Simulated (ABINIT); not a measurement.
# BN (Qingsongite): G0W0 in ABINIT against the wavefunction cutoff in GW

Aim: move the wavefunction cutoff in GW of a G0W0 run on BN (Qingsongite) over a wide range.

Program: ABINIT 10.8.3. Level of theory: PBE and many-body steps on it, plane waves. Results are calculated unless marked as measured.

## (1) The structure

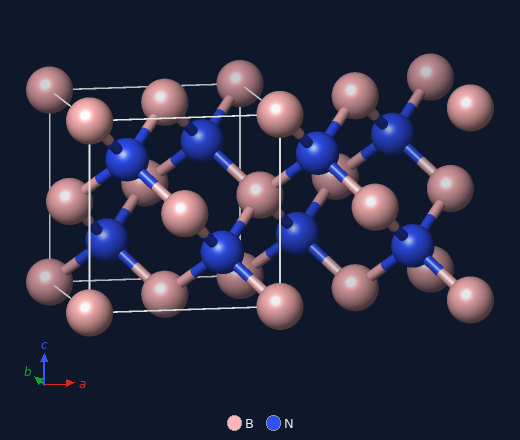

Start, viewed slightly off an axis; boron pink, nitrogen blue. 2×1×1 cells are drawn. This picture shows the conventional cell, with its axes. Bonds to atoms that aren't drawn are left out. Some periodic images of atoms are drawn too.

The cell and positions come from the Crystallography Open Database and are kept as given unless a step says otherwise.

## (2) Screening, 8×8×8 mesh, 58 bands, screening to 261.2 eV

This step: ABINIT 10.8.3; RPA screening on PBE, plane waves, norm-conserving pseudopotentials.

The RPA dielectric matrix is built and inverted for each q.

Contents of run.abi:

```
acell 3*1.0 Angstrom
rprim 
  -0.000000000000 1.807500000000 1.807500000000
  1.807500000000 0.000000000000 1.807500000000
  1.807500000000 1.807500000000 -0.000000000000
ntypat 2
znucl 5 7
natom 2
typat 1 2
xred 
  0.000000000000 0.000000000000 0.000000000000
  0.250000000000 0.250000000000 0.250000000000
pp_dirpath "pseudos"
pseudos "B.upf, N.upf"
ecut 36
ngkpt 8 8 8
nshiftk 1
shiftk 0 0 0
kptopt 1
chksymbreak 0
istwfk *1
occopt 1
irdwfk 1
optdriver 3
nband 58
ecuteps 9.6
inclvkb 2
awtr 1
symchi 1
ecutwfn 10.8
indata_prefix "in"
outdata_prefix "out"
tmpdata_prefix "tmp"
```

Command:

```sh
OMP_NUM_THREADS=1 mpirun -n 8 abinit run.abi > log
```

What it wrote:

```text
.Version 10.8.3 of ABINIT. v10.8.2 released Aug 2026.

 Symmetries : space group F-4 3 m (#216); Bravais cF (face-center cubic)
[... echo of the input left out ...]
== DATASET  1 ==================================================================
-   mpi_nproc: 8, omp_nthreads: 1 (-1 if OMP is not activated)

--- !DatasetInfo
iteration_state: {dtset: 1, }
dimensions: {natom: 2, nkpt: 29, mband: 58, nsppol: 1, nspinor: 1, nspden: 1, mpw: 144, }
cutoff_energies: {ecut:  10.8, pawecutdg:  -1.0, }
electrons: {nelect:   8.00000000E+00, charge:   0.00000000E+00, occopt:   1.00000000E+00, tsmear:   1.00000000E-02, }

 SCREENING: Calculation of the susceptibility and dielectric matrices

 Based on a program developped by R.W. Godby, V. Olevano, G. Onida, and L. Reining.
 Incorporated in ABINIT by V. Olevano, G.-M. Rignanese, and M. Torrent.
.Using double precision arithmetic ; gwpc =  8

[... cell and pseudopotentials left out ...]
--------------------------------------------------------------------------------

 ==== K-mesh for the wavefunctions ====
 Number of points in the irreducible wedge :    29
[... list of points left out ...]
 Together with 24 symmetry operations and time-reversal symmetry
 yields   512 points in the full Brillouin Zone.

 ==== Q-mesh for the screening function ====
 Number of points in the irreducible wedge :    29
[... list of points left out ...]
 Together with 24 symmetry operations and time-reversal symmetry
 yields   512 points in the full Brillouin Zone.

 setmesh: FFT mesh size selected  =    15x   15x   15
          total number of points  =         3375

 vcoul_init : cutoff-mode = AUXILIARY_FUNCTION
 q-points for optical limit:   1
     1)      0.000010    0.000020    0.000030

- screening: taking advantage of time-reversal symmetry
- Maximum band index for partially occupied states nbvw = 4
- Remaining bands to be divided among processors   nbcw = 54
- Number of bands treated by each node ~6

 Number of electrons calculated from density =    7.9616; Expected =    8.0000
 average of density, n =  0.099894
 r_s =    1.3370
 omega_plasma =   30.4878 [eV]

 calculating chi0 at frequencies [eV] :
  1    0.000000E+00    0.000000E+00
  2    0.000000E+00    3.048776E+01

--------------------------------------------------------------------------------
  q-point number  1        q = ( 0.000000, 0.000000, 0.000000) [r.l.u.]
--------------------------------------------------------------------------------
[... chi0 elements left out ...]
 For q-point:  0.000010 0.000020 0.000030
  dielectric constant =   4.4184
  dielectric constant without local fields =   4.7771

  Average fulfillment of the sum rule on Im[epsilon] for q-point    1 :     83.06  [%]
[... wings left out ...]
  q-point number  2        q = ( 0.125000, 0.000000, 0.000000) [r.l.u.]
--------------------------------------------------------------------------------
[... chi0 elements left out ...]
  Average fulfillment of the sum rule on Im[epsilon] for q-point    2 :    101.82  [%]

 [... 27 further q-points ...]
```

The job ended after 17 s (8 MPI ranks of AMD EPYC 7R43, shared host; peak memory 0.74 GiB; 2.2 min of CPU time).

Numbers from this step:

- ε∞ with local fields, on this mesh, along the program's q direction: 4.418
- the same without local fields: 4.777
- plasma frequency: 30.49 eV
- plane waves in the screening matrix: 113

Local fields lower ε∞ by 8 %.

## (3) 10.8 Ha

This step: G0W0 on PBE, plane waves, norm-conserving pseudopotentials.

run.abi, as its differences from that of step 2:

```diff
@@ -23,8 +23,17 @@
 irdwfk 1
-optdriver 3
+optdriver 4
 nband 58
+gwcalctyp 0
+ecutsigx 10.8
+symsigma 1
+nkptgw 2
+kptgw 
+  0.0000000000 0.0000000000 0.0000000000
+  0.5000000000 0.5000000000 0.0000000000
+bdgw 
+  2 7
+  3 6
 ecuteps 9.6
-inclvkb 2
-awtr 1
-symchi 1
+irdscr 1
+ppmodel 1
 ecutwfn 10.8
```

What it wrote:

```text
.Version 10.8.3 of ABINIT. v10.8.2 released Aug 2026.

 Symmetries : space group F-4 3 m (#216); Bravais cF (face-center cubic)
[... echo of the input left out ...]
== DATASET  1 ==================================================================
-   mpi_nproc: 8, omp_nthreads: 1 (-1 if OMP is not activated)

--- !DatasetInfo
iteration_state: {dtset: 1, }
dimensions: {natom: 2, nkpt: 29, mband: 58, nsppol: 1, nspinor: 1, nspden: 1, mpw: 144, }
cutoff_energies: {ecut:  10.8, pawecutdg:  -1.0, }
electrons: {nelect:   8.00000000E+00, charge:   0.00000000E+00, occopt:   1.00000000E+00, tsmear:   1.00000000E-02, }

 SIGMA: Calculation of the GW corrections

 Based on a program developped by R.W. Godby, V. Olevano, G. Onida, and L. Reining.
 Incorporated in ABINIT by V. Olevano, G.-M. Rignanese, and M. Torrent.
.Using double precision arithmetic ; gwpc =  8

[... cell and pseudopotentials left out ...]
--------------------------------------------------------------------------------

 ==== K-mesh for the wavefunctions ====
 Number of points in the irreducible wedge :    29
[... list of points left out ...]
 Together with 24 symmetry operations and time-reversal symmetry
 yields   512 points in the full Brillouin Zone.

 ==== Q-mesh for screening function ====
 Number of points in the irreducible wedge :    29
[... list of points left out ...]
 Together with 24 symmetry operations and time-reversal symmetry
 yields   512 points in the full Brillouin Zone.

 vcoul_init : cutoff-mode = AUXILIARY_FUNCTION
 q-points for optical limit:   1
     1)      0.000010    0.000020    0.000030
 setmesh: FFT mesh size selected  =    15x   15x   15
          total number of points  =         3375

 Number of electrons calculated from density =    7.9616; Expected =    8.0000
 average of density, n =  0.099894
 r_s =    1.3370
 omega_plasma =   30.4878 [eV]

 === KS Band Gaps ===
  >>>> For spin  1
   Minimum direct gap =   8.8782 [eV], located at k-point      :   0.0000  0.0000  0.0000
   Fundamental gap    =   4.5349 [eV], Top of valence bands at :   0.0000  0.0000  0.0000
                                       Bottom of conduction at :   0.5000  0.5000  0.0000
 SIGMA fundamental parameters:
 PLASMON POLE MODEL  1
 number of plane-waves for SigmaX                  137
 number of plane-waves for SigmaC and W            113
 number of plane-waves for wavefunctions           137
 number of bands                                    58
 number of independent spin polarizations            1
 number of spinorial components                      1
 number of k-points in IBZ                          29
 number of q-points in IBZ                          29
 number of symmetry operations                      24
 number of k-points in BZ                          512
 number of q-points in BZ                          512
 number of frequencies for dSigma/dE                 9
 frequency step for dSigma/dE [eV]                0.25
 number of omega for Sigma on real axis              0
 max omega for Sigma on real axis  [eV]           0.00
 zcut for avoiding poles [eV]                     0.10

 EPSILON^-1 parameters (SCR file):
 dimension of the eps^-1 matrix on file            113
 dimension of the eps^-1 matrix used               113
 number of plane-waves for wavefunctions           137
 number of bands                                    58
 number of q-points in IBZ                          29
 number of frequencies                               2
 number of real frequencies                          1
 number of imag frequencies                          1

 matrix elements of self-energy operator (all in [eV])

 Perturbative Calculation

--- !SelfEnergy_ee
iteration_state: {dtset: 1, }
kpoint     : [   0.000,    0.000,    0.000, ]
spin       : 1
KS_gap     :    8.878
QP_gap     :   10.739
Delta_QP_KS:    1.861
data: !SigmaeeData |
     Band     E0 <VxcDFT>   SigX SigC(E0)      Z dSigC/dE  Sig(E)    E-E0       E
        2   8.220 -18.219 -21.521   2.655   0.833  -0.201 -18.758  -0.539   7.682
        3   8.220 -18.219 -21.521   2.655   0.833  -0.201 -18.758  -0.539   7.682
        4   8.220 -18.219 -21.521   2.655   0.833  -0.201 -18.758  -0.539   7.682
        5  17.099 -13.752  -7.100  -5.086   0.844  -0.184 -12.429   1.322  18.421
        6  17.099 -13.752  -7.100  -5.086   0.844  -0.184 -12.429   1.322  18.421
        7  17.099 -13.752  -7.100  -5.086   0.844  -0.184 -12.429   1.322  18.421

--- !SelfEnergy_ee
iteration_state: {dtset: 1, }
kpoint     : [   0.500,    0.500,    0.000, ]
spin       : 1
KS_gap     :    9.442
QP_gap     :   11.266
Delta_QP_KS:    1.824
data: !SigmaeeData |
     Band     E0 <VxcDFT>   SigX SigC(E0)      Z dSigC/dE  Sig(E)    E-E0       E
        3   3.313 -16.322 -21.296   3.576   0.822  -0.217 -17.471  -1.149   2.164
        4   3.313 -16.322 -21.296   3.576   0.822  -0.217 -17.471  -1.149   2.164
        5  12.755 -12.504  -7.321  -4.394   0.855  -0.170 -11.829   0.675  13.430
        6  17.562 -12.653  -6.737  -4.980   0.852  -0.174 -11.856   0.797  18.359

== END DATASET(S) ==============================================================
================================================================================

 -outvars: echo values of variables after computation  --------
           etotal      0.0000000000E+00
            nband          58
             nkpt          29
          spgroup         216
 [... the other variables as echoed above ...]

 Calculation completed.
```

The job ended after 5.3 s (8 MPI ranks; peak memory 0.75 GiB; 40 s of CPU time).

This step gave:

| Item | Value |
| --- | --- |
| G0W0 gap on the points computed | 5.748 eV |
| starting gap on the mesh | 4.535 eV |
| k of the valence top | 0, 0, 0 |
| k of the conduction bottom | 0.5, 0.5, 0 |
| Z at the valence top | 0.833 |
| Z at the conduction bottom | 0.855 |
| least direct G0W0 gap on the computed points | 10.74 eV |

## (4) Screening, 8×8×8 mesh, 58 bands, screening to 261.2 eV

This step: RPA screening on PBE, plane waves, norm-conserving pseudopotentials.

run.abi, as its differences from that of step 3:

```diff
@@ -23,18 +23,9 @@
 irdwfk 1
-optdriver 4
+optdriver 3
 nband 58
-gwcalctyp 0
-ecutsigx 10.8
-symsigma 1
-nkptgw 2
-kptgw 
-  0.0000000000 0.0000000000 0.0000000000
-  0.5000000000 0.5000000000 0.0000000000
-bdgw 
-  2 7
-  3 6
 ecuteps 9.6
-irdscr 1
-ppmodel 1
-ecutwfn 10.8
+inclvkb 2
+awtr 1
+symchi 1
+ecutwfn 18
 indata_prefix "in"
```

What it wrote:

```text
.Version 10.8.3 of ABINIT. v10.8.2 released Aug 2026.

 Symmetries : space group F-4 3 m (#216); Bravais cF (face-center cubic)
[... echo of the input left out ...]
== DATASET  1 ==================================================================
-   mpi_nproc: 8, omp_nthreads: 1 (-1 if OMP is not activated)

--- !DatasetInfo
iteration_state: {dtset: 1, }
dimensions: {natom: 2, nkpt: 29, mband: 58, nsppol: 1, nspinor: 1, nspden: 1, mpw: 303, }
cutoff_energies: {ecut:  18.0, pawecutdg:  -1.0, }
electrons: {nelect:   8.00000000E+00, charge:   0.00000000E+00, occopt:   1.00000000E+00, tsmear:   1.00000000E-02, }

 SCREENING: Calculation of the susceptibility and dielectric matrices

 Based on a program developped by R.W. Godby, V. Olevano, G. Onida, and L. Reining.
 Incorporated in ABINIT by V. Olevano, G.-M. Rignanese, and M. Torrent.
.Using double precision arithmetic ; gwpc =  8

[... cell and pseudopotentials left out ...]
--------------------------------------------------------------------------------

 ==== K-mesh for the wavefunctions ====
 Number of points in the irreducible wedge :    29
[... list of points left out ...]
 Together with 24 symmetry operations and time-reversal symmetry
 yields   512 points in the full Brillouin Zone.

 ==== Q-mesh for the screening function ====
 Number of points in the irreducible wedge :    29
[... list of points left out ...]
 Together with 24 symmetry operations and time-reversal symmetry
 yields   512 points in the full Brillouin Zone.

 setmesh: FFT mesh size selected  =    15x   15x   15
          total number of points  =         3375

 vcoul_init : cutoff-mode = AUXILIARY_FUNCTION
 q-points for optical limit:   1
     1)      0.000010    0.000020    0.000030

- screening: taking advantage of time-reversal symmetry
- Maximum band index for partially occupied states nbvw = 4
- Remaining bands to be divided among processors   nbcw = 54
- Number of bands treated by each node ~6

 Number of electrons calculated from density =    7.9950; Expected =    8.0000
 average of density, n =  0.100313
 r_s =    1.3351
 omega_plasma =   30.5517 [eV]

 calculating chi0 at frequencies [eV] :
  1    0.000000E+00    0.000000E+00
  2    0.000000E+00    3.055169E+01

--------------------------------------------------------------------------------
  q-point number  1        q = ( 0.000000, 0.000000, 0.000000) [r.l.u.]
--------------------------------------------------------------------------------
[... chi0 elements left out ...]
 For q-point:  0.000010 0.000020 0.000030
  dielectric constant =   4.3266
  dielectric constant without local fields =   4.6800

  Average fulfillment of the sum rule on Im[epsilon] for q-point    1 :     83.86  [%]
[... wings left out ...]
  q-point number  2        q = ( 0.125000, 0.000000, 0.000000) [r.l.u.]
--------------------------------------------------------------------------------
[... chi0 elements left out ...]
  Average fulfillment of the sum rule on Im[epsilon] for q-point    2 :     96.55  [%]

 [... 27 further q-points ...]
```

It took 17 s on 8 MPI ranks; peak memory 0.75 GiB; 2.2 min of CPU time.

This step gave:

| Property | Result |
| --- | --- |
| ε∞ with local fields, on this mesh, along the program's q direction | 4.327 |
| the same without local fields | 4.68 |
| plasma frequency | 30.55 eV |
| plane waves in the screening matrix | 113 |

## (5) 18 Ha

The self-energy is evaluated for the states that the input lists, and the levels follow from it, in one-shot runs by the linearised quasiparticle equation.

This step: G0W0 on PBE, plane waves, norm-conserving pseudopotentials.

run.abi, as its differences from that of step 4:

```diff
@@ -23,8 +23,17 @@
 irdwfk 1
-optdriver 3
+optdriver 4
 nband 58
+gwcalctyp 0
+ecutsigx 18
+symsigma 1
+nkptgw 2
+kptgw 
+  0.0000000000 0.0000000000 0.0000000000
+  0.5000000000 0.5000000000 0.0000000000
+bdgw 
+  2 7
+  3 6
 ecuteps 9.6
-inclvkb 2
-awtr 1
-symchi 1
+irdscr 1
+ppmodel 1
 ecutwfn 18
```

What it wrote:

```text
.Version 10.8.3 of ABINIT. v10.8.2 released Aug 2026.

 Symmetries : space group F-4 3 m (#216); Bravais cF (face-center cubic)
[... echo of the input left out ...]
== DATASET  1 ==================================================================
-   mpi_nproc: 8, omp_nthreads: 1 (-1 if OMP is not activated)

--- !DatasetInfo
iteration_state: {dtset: 1, }
dimensions: {natom: 2, nkpt: 29, mband: 58, nsppol: 1, nspinor: 1, nspden: 1, mpw: 303, }
cutoff_energies: {ecut:  18.0, pawecutdg:  -1.0, }
electrons: {nelect:   8.00000000E+00, charge:   0.00000000E+00, occopt:   1.00000000E+00, tsmear:   1.00000000E-02, }

 SIGMA: Calculation of the GW corrections

 Based on a program developped by R.W. Godby, V. Olevano, G. Onida, and L. Reining.
 Incorporated in ABINIT by V. Olevano, G.-M. Rignanese, and M. Torrent.
.Using double precision arithmetic ; gwpc =  8

[... cell and pseudopotentials left out ...]
--------------------------------------------------------------------------------

 ==== K-mesh for the wavefunctions ====
 Number of points in the irreducible wedge :    29
[... list of points left out ...]
 Together with 24 symmetry operations and time-reversal symmetry
 yields   512 points in the full Brillouin Zone.

 ==== Q-mesh for screening function ====
 Number of points in the irreducible wedge :    29
[... list of points left out ...]
 Together with 24 symmetry operations and time-reversal symmetry
 yields   512 points in the full Brillouin Zone.

 vcoul_init : cutoff-mode = AUXILIARY_FUNCTION
 q-points for optical limit:   1
     1)      0.000010    0.000020    0.000030
 setmesh: FFT mesh size selected  =    18x   18x   18
          total number of points  =         5832

 Number of electrons calculated from density =    7.9950; Expected =    8.0000
[...]
number of omega for Sigma on real axis              0
 max omega for Sigma on real axis  [eV]           0.00
 zcut for avoiding poles [eV]                     0.10

 EPSILON^-1 parameters (SCR file):
 dimension of the eps^-1 matrix on file            113
 dimension of the eps^-1 matrix used               113
 number of plane-waves for wavefunctions           283
 number of bands                                    58
 number of q-points in IBZ                          29
 number of frequencies                               2
 number of real frequencies                          1
 number of imag frequencies                          1

 matrix elements of self-energy operator (all in [eV])

 Perturbative Calculation

--- !SelfEnergy_ee
iteration_state: {dtset: 1, }
kpoint     : [   0.000,    0.000,    0.000, ]
spin       : 1
KS_gap     :    8.878
QP_gap     :   10.869
Delta_QP_KS:    1.991
data: !SigmaeeData |
     Band     E0 <VxcDFT>   SigX SigC(E0)      Z dSigC/dE  Sig(E)    E-E0       E
        2   8.220 -18.509 -22.001   2.596   0.829  -0.207 -19.252  -0.743   7.478
        3   8.220 -18.509 -22.001   2.596   0.829  -0.207 -19.252  -0.743   7.478
        4   8.220 -18.509 -22.001   2.596   0.829  -0.207 -19.252  -0.743   7.478
[...]
--- !SelfEnergy_ee
iteration_state: {dtset: 1, }
kpoint     : [   0.500,    0.500,    0.000, ]
spin       : 1
KS_gap     :    9.442
QP_gap     :   11.343
Delta_QP_KS:    1.901
data: !SigmaeeData |
     Band     E0 <VxcDFT>   SigX SigC(E0)      Z dSigC/dE  Sig(E)    E-E0       E
[...]
5  12.755 -12.556  -7.386  -4.420   0.854  -0.170 -11.916   0.640  13.395
        6  17.562 -12.691  -6.775  -5.009   0.851  -0.175 -11.919   0.771  18.333

== END DATASET(S) ==============================================================
================================================================================

 -outvars: echo values of variables after computation  --------
           etotal      0.0000000000E+00
            nband          58
             nkpt          29
          spgroup         216
 [... the other variables as echoed above ...]

 Calculation completed.
```

Wall time 5.5 s (8 MPI ranks); peak memory 0.78 GiB; 41 s of CPU time.

Numbers from this step:

```
G0W0 gap on the points computed              : 5.917 eV
starting gap on the mesh                     : 4.535 eV
k of the valence top                         : 0, 0, 0
k of the conduction bottom                   : 0.5, 0.5, 0
Z at the valence top                         : 0.829
Z at the conduction bottom                   : 0.854
least direct G0W0 gap on the computed points : 10.87 eV
```

The gap on the mesh goes from 4.53 eV to 5.92 eV, a correction of +1.38 eV.

(Continued in part 2 of 2.)

[Paths, hosts, dates, memory and timing lines, banners, echoed tables and standing remarks are left out of the program output.]

[Logs are printed without paths, hosts, clocks, repeated set-up lines and the standing remarks that a program may print on its own settings, such as how far it seeks lower states.]

[Runs of the session that timed out or met a known fault of the program may be left out.]

[Hosts, paths, dates, database ids (printed as entryN), source tags and the programs' standing remarks are cut or masked in the printed files.]

[G0W0 gaps are taken among the corrected bands and points alone; a level outside them can change the order at an edge.]

[Where the unnamed code stands beside ABINIT at settings called matched, ABINIT's density can come from a denser mesh and the files from another edition; pairs whose starting gaps differed by over 0.03 eV were left out, so agreement reads better than it is.]
